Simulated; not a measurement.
# Run report: HF, geometry relaxation

System: HF.
Method: RKS PBE0-D4/def2-TZVP.

Figures and captions count atoms from 1; the log counts them from 0 in places.

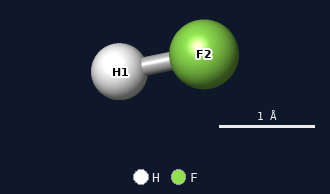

**Figure 1.** The structure as given in the input (ball-and-stick view, seen at a tilt; atoms are numbered from 1 in the order of the input). Bond lengths as drawn: F–H 0.95 Å.

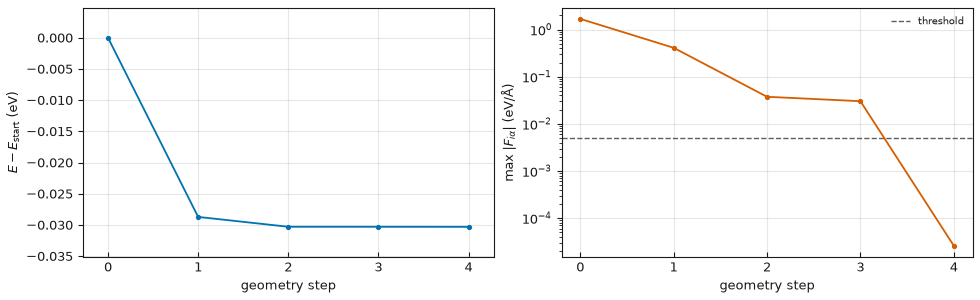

**Figure 2.** Progress of the relaxation, step by step (the first geometry is step 0 here and step 1 in the log).

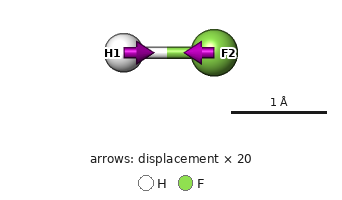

**Figure 3.** The starting structure with the displacements as pink arrows, magnified 20 times (ball-and-stick view, seen on its broad side). The two geometries are laid on each other by the best rigid fit. The largest moves after the best rigid fit, 0.016 Å, are those of H1 and F2. By element the largest moves are H 0.016 Å, F 0.016 Å. Among the contacts that change: H1–F2 0.953 → 0.920 Å. Over 4 geometry steps the energy falls by 0.030 eV. The largest force component goes from 1.7 to under 0.0001 eV/Å. (Atoms are counted from 1 in the order of the input.)

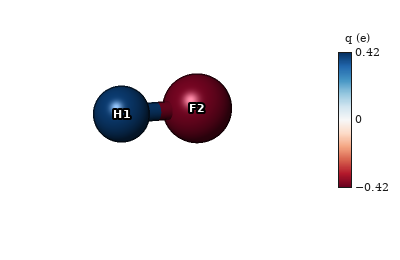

**Figure 4.** Mulliken charges, as the colour of each atom (ball-and-stick view, seen at a tilt; atoms are numbered from 1 in the order of the input). By element: H +0.40 and F −0.40 e.

The input that produced these results follows, with the program's output.

The input
```yaml
crystal:
  periodic: [false, false, false]
  atoms:
    - {symbol: H, position_ang: [1.851904, 0.266388, 0.562797]}
    - {symbol: F, position_ang: [1.695389, 0.026259, 1.471576]}
basis:
  gaussian: {orbitals: def2-TZVP}
hamiltonian: {xc: pbe0, dispersion: d4}
relax: {f_tol: 0.005, max_steps: 200}
```

Command:
```bash
dft run in.yaml --threads 8 --pin off --events-out ev --progress --plain --max-ram 19148MiB
```

Output
```
Functional definition: PBE0
  name "PBE0"
  cite "Adamo & Barone, J. Chem. Phys. 110, 6158 (1999) doi:10.1063/1.478522"
  cite "Perdew, Burke & Ernzerhof, Phys. Rev. Lett. 77, 3865 (1996) doi:10.1103/PhysRevLett.77.3865"
  parent pbe
  parameter a = 0.25
  parameter kappa = 0.804
  parameter beta = 0.06672455060314922
  exchange = (1 - a)*pbe_x(kappa = kappa, mu = beta*pi^2/3) + a*exact_x
  correlation = pbe_c(beta = beta)
200 factors; their error is unknown
mean field evaluation 1: about -2730.3845 eV, gradient 3.1e1 eV
mean field evaluation 2: about -2728.9922 eV, gradient 4.6e1 eV
mean field evaluation 4: about -2731.7588 eV, gradient 1.4e-1 eV
mean field evaluation 8: about -2731.7714 eV, gradient 1.1e-2 eV
mean field -2731.77138773 eV, -100.3907468381 hartree, gradient 6.8e-6 eV, S^2 0.000000; 0 other end points of the search recorded, 0 dependent functions left out
the calculation of the forces begins
reference -2731.77139663 eV, -100.3907471650 hartree; 5, 5 occupied and 32, 32 virtual orbitals, 200 factors
relax step   1: F+E_penalty+E_count = -2731.77291178 eV  Δ(F+E_penalty+E_count) = +0.000e0 eV  max|allowed force component| = 1.691e0 eV/Å  Δτ_max = 0.0000 Å  (21 SCF iters, accepted)
these checks for a lower state are left out or cut short: starts, cluster_reference, orbital_swaps, neighbouring_geometries, increment
200 factors; their error is unknown
mean field evaluation 16: about -2731.7874 eV, gradient 7.1e-3 eV
mean field -2731.80010939 eV, -100.3918023395 hartree, gradient 2.5e-5 eV, S^2 0.000000; 0 other end points of the search recorded, 0 dependent functions left out
the calculation of the forces begins
reference -2731.80011794 eV, -100.3918026535 hartree; 5, 5 occupied and 32, 32 virtual orbitals, 200 factors
relax step   2: F+E_penalty+E_count = -2731.80162508 eV  Δ(F+E_penalty+E_count) = -2.871e-2 eV  max|allowed force component| = 4.115e-1 eV/Å  Δτ_max = 0.0128 Å  (24 SCF iters, accepted)
these checks for a lower state are left out or cut short: starts, cluster_reference, orbital_swaps, neighbouring_geometries, increment
200 factors; their error is unknown
mean field -2731.80168743 eV, -100.3918603315 hartree, gradient 2.5e-5 eV, S^2 0.000000; 0 other end points of the search recorded, 0 dependent functions left out
the calculation of the forces begins
reference -2731.80169586 eV, -100.3918606412 hartree; 5, 5 occupied and 32, 32 virtual orbitals, 200 factors
relax step   3: F+E_penalty+E_count = -2731.80320051 eV  Δ(F+E_penalty+E_count) = -1.575e-3 eV  max|allowed force component| = 3.758e-2 eV/Å  Δτ_max = 0.0040 Å  (25 SCF iters, accepted)
these checks for a lower state are left out or cut short: starts, cluster_reference, orbital_swaps, neighbouring_geometries, increment
200 factors; their error is unknown
mean field evaluation 32: about -2731.7890 eV, gradient 2.7e-5 eV
mean field -2731.80169147 eV, -100.3918604797 hartree, gradient 2.5e-5 eV, S^2 0.000000; 0 other end points of the search recorded, 0 dependent functions left out
the calculation of the forces begins
reference -2731.80169991 eV, -100.3918607901 hartree; 5, 5 occupied and 32, 32 virtual orbitals, 200 factors
relax step   4: F+E_penalty+E_count = -2731.80320493 eV  Δ(F+E_penalty+E_count) = -4.418e-6 eV  max|allowed force component| = 3.029e-2 eV/Å  Δτ_max = 0.0006 Å  (25 SCF iters, accepted)
these checks for a lower state are left out or cut short: starts, cluster_reference, orbital_swaps, neighbouring_geometries, increment
200 factors; their error is unknown
mean field -2731.80169997 eV, -100.3918607921 hartree, gradient 2.5e-5 eV, S^2 0.000000; 0 other end points of the search recorded, 0 dependent functions left out
the calculation of the forces begins
reference -2731.80170840 eV, -100.3918611022 hartree; 5, 5 occupied and 32, 32 virtual orbitals, 200 factors
relax step   5: F+E_penalty+E_count = -2731.80321326 eV  Δ(F+E_penalty+E_count) = -8.328e-6 eV  max|allowed force component| = 2.646e-5 eV/Å  Δτ_max = 0.0003 Å  (24 SCF iters, accepted)
200 factors; their error is unknown
mean field evaluation 64: about -2731.8017 eV, gradient 1.7e-4 eV
mean field -2731.80169997 eV, -100.3918607921 hartree, gradient 2.5e-5 eV, S^2 0.000000; 1 other end points of the search recorded, 0 dependent functions left out
the calculation of the forces begins
reference -2731.80170840 eV, -100.3918611022 hartree; 5, 5 occupied and 32, 32 virtual orbitals, 200 factors
Total energy: -2731.80322170 eV, -100.3919167147 hartree
Atom 0 at     1.849206     0.262248     0.578464 Å, force    -0.000005    -0.000007     0.000026 eV/Å
Atom 1 at     1.698087     0.030399     1.455909 Å, force     0.000005     0.000007    -0.000026 eV/Å
Dipole moment:     0.065835     0.101006    -0.382261 e Å
```

Trajectory as extended XYZ (Å, eV, eV/Å), 5 frames, from step=1 to step=5
```
2
Properties=species:S:1:pos:R:3:forces:R:3 step=1 energy=-2731.77291
H     1.8519    0.2664    0.5628   -0.2913  -0.4469   1.6912
F     1.6954    0.0263    1.4716    0.2913   0.4469  -1.6912
2
Properties=species:S:1:pos:R:3:forces:R:3 step=2 energy=-2731.80163
H     1.8498    0.2632    0.5750   -0.0709  -0.1087   0.4115
F     1.6975    0.0295    1.4594    0.0709   0.1087  -0.4115
2
Properties=species:S:1:pos:R:3:forces:R:3 step=3 energy=-2731.80320
H     1.8492    0.2622    0.5788    0.0065   0.0099  -0.0376
F     1.6981    0.0305    1.4556   -0.0065  -0.0099   0.0376
2
Properties=species:S:1:pos:R:3:forces:R:3 step=4 energy=-2731.80321
H     1.8492    0.2623    0.5782   -0.0052  -0.0080   0.0303
F     1.6980    0.0303    1.4562    0.0052   0.0080  -0.0303
2
Properties=species:S:1:pos:R:3:forces:R:3 step=5 energy=-2731.80321
H     1.8492    0.2622    0.5785    0.0000   0.0000   0.0000
F     1.6981    0.0304    1.4559    0.0000   0.0000   0.0000
```

Summary

- outcome: converged
- total energy: −2731.8032 eV
- mean-field energy: −2731.8017 eV
- dispersion energy: −0.0015 eV
- SCF solution under orbital rotations: stable
- largest force (length of the vector) at the end: under 0.001 eV/Å
- dipole moment: 1.93 D
- hardware: 8 threads of Arm Neoverse V2, 23 GiB of memory available, shared host
- peak memory: 0.6 GiB
